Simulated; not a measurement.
## Si₁₂Cl: single-point calculation (part 1 of 3)

Si₁₂Cl (slab, 13 atoms in the cell), computed with DFT PBE+D3(BJ), scalar-relativistic, plane waves, PAW, PAW set soft_1, spin-polarised.

The structure derives from an entry of the Crystallography Open Database. Figures and captions count atoms from 1; the log counts them from 0 in places.

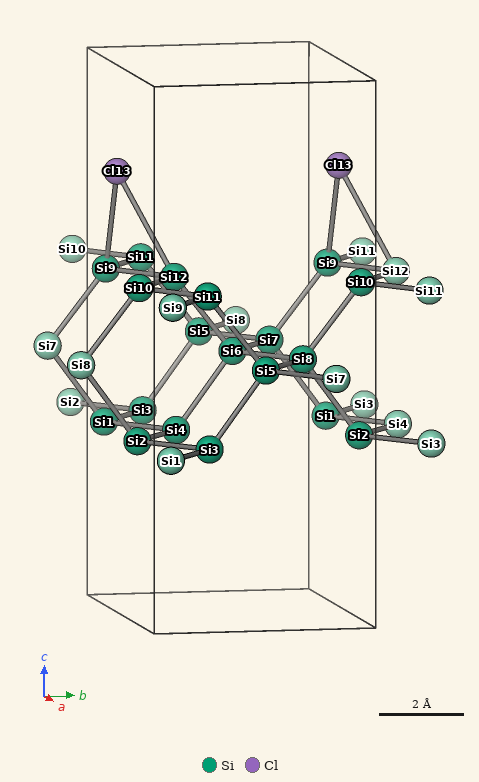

Figure 1. The structure as given in the input (ball-and-stick view of the cell of the calculation, with the vacuum cut short, seen slightly off an axis; neighbours outside the cell are drawn fainter; atoms are numbered from 1 in the order of the input). An atom can appear more than once, as a periodic image.

**Input**
```yaml
crystal:
  lattice:
    - [7.6666885535, 0.0, 0.0]
    - [0.0, 5.4211674654, 0.0]
    - [0.0, 0.0, 20.7877550826]
  atoms:
    - { symbol: Si, position: [0.25, 0.0, 0.1924209701] }
    - { symbol: Si, position: [0.75, 0.0, 0.1924209701] }
    - { symbol: Si, position: [0.0, 0.25, 0.1924209701] }
    - { symbol: Si, position: [0.5, 0.25, 0.1924209701] }
    - { symbol: Si, position: [0.0, 0.5038841154, 0.2822006338] }
    - { symbol: Si, position: [0.5, 0.5038841154, 0.2822006338] }
    - { symbol: Si, position: [0.25, 0.7461158846, 0.2822006338] }
    - { symbol: Si, position: [0.75, 0.7461158846, 0.2822006338] }
    - { symbol: Si, position: [0.25, 0.0086034078, 0.3698213228] }
    - { symbol: Si, position: [0.75, 0.0086034078, 0.3698213228] }
    - { symbol: Si, position: [0.0, 0.2413965922, 0.3698213228] }
    - { symbol: Si, position: [0.5, 0.2413965922, 0.3698213228] }
    - { symbol: Cl, position: [0.4166666667, 0.0086034078, 0.4900844291], spin: 1.0 }
basis:
  ecutwfc: 420
kpoints:
  mp_grid: { grid: [4, 5, 1] }
hamiltonian:
  xc: pbe
  pseudopotentials: { kind: paw, paw: { folder: soft_1 } }
  dispersion: d3bj
scf:
  occupations: { method: gaussian, width: 0.05 }
output:
  forces: true
  eigenvalues: true
  populations: true
  write_density: true
  write_potential: true
  elf: true
  volumetric_format: npy
magnetization:
  spin_polarized: true
efield:
  axis: 3
  dipole_correction: true
  ramp_width: 0.04
```

Run as:
```bash
dft run input.yaml --threads 2 --pin off --max-ram 6144MiB --backend cpu --events-out ev --progress --plain --runs-dir out
```

**Log**
```
Engine: dft, aarch64-unknown-linux-gnu
Pseudopotentials: kind: paw
Pseudopotential: Si, paw, valence charge 4, recommended cutoff 420 eV (normal), [file]
Pseudopotential: Cl, paw, valence charge 7, recommended cutoff 420 eV (normal), [file]
Functional definition: PBE
  parameter kappa = 0.804
  parameter beta = 0.06672455060314922
  exchange = pbe_x(kappa = kappa, mu = beta*pi^2/3)
  correlation = pbe_c(beta = beta)
Crystal: 13 atoms, lattice volume = 863.989 Å³
Basis set: ecut = 420 eV, 16859 PW (Γ), exchange–correlation on 108×80×288 points (8 copies of the dense FFT grid, shifted against one another)
Bands: 41, of which v1, the nominal top of the filled ones, is band 28 counted from 1 (27 counted from 0)
Symmetry: 1 space group operations
k-points: 11 of 20 (time reversal used)
Non-local potential: Si, projectors of the file, l = 0: 2, l = 1: 2, l = 2: 1
Non-local potential: Cl, projectors of the file, l = 0: 2, l = 1: 2, l = 2: 1
PAW form: soft (Blöchl's): semilocal exchange-correlation on the pseudo side does not see the compensation charge
PAW one-centre angular grid: Si, 110 points (default); XC on 64 Gauss nodes
PAW one-centre angular grid: Cl, 110 points (default); XC on 64 Gauss nodes
Initial density: superposition of atomic densities (neutral atoms: chi_scale 0, normalization atom)
Starting moments: Σ|m| = 1 μB on 1 of 13 sites
Initial wavefunctions: pseudopotential atomic-orbital guess
Functional: x = pbe(κ = 0.804, μ = 0.2195149727645171), c = pbe(β = 0.06672455060314922)
```

The PBE+D3(BJ) single point behind this (13 atoms in its input) took 7.6 min of wall time on 2 threads of Arm Neoverse V2, with a peak memory of 1.9 GiB. The host was shared with other jobs. The program was a development build.
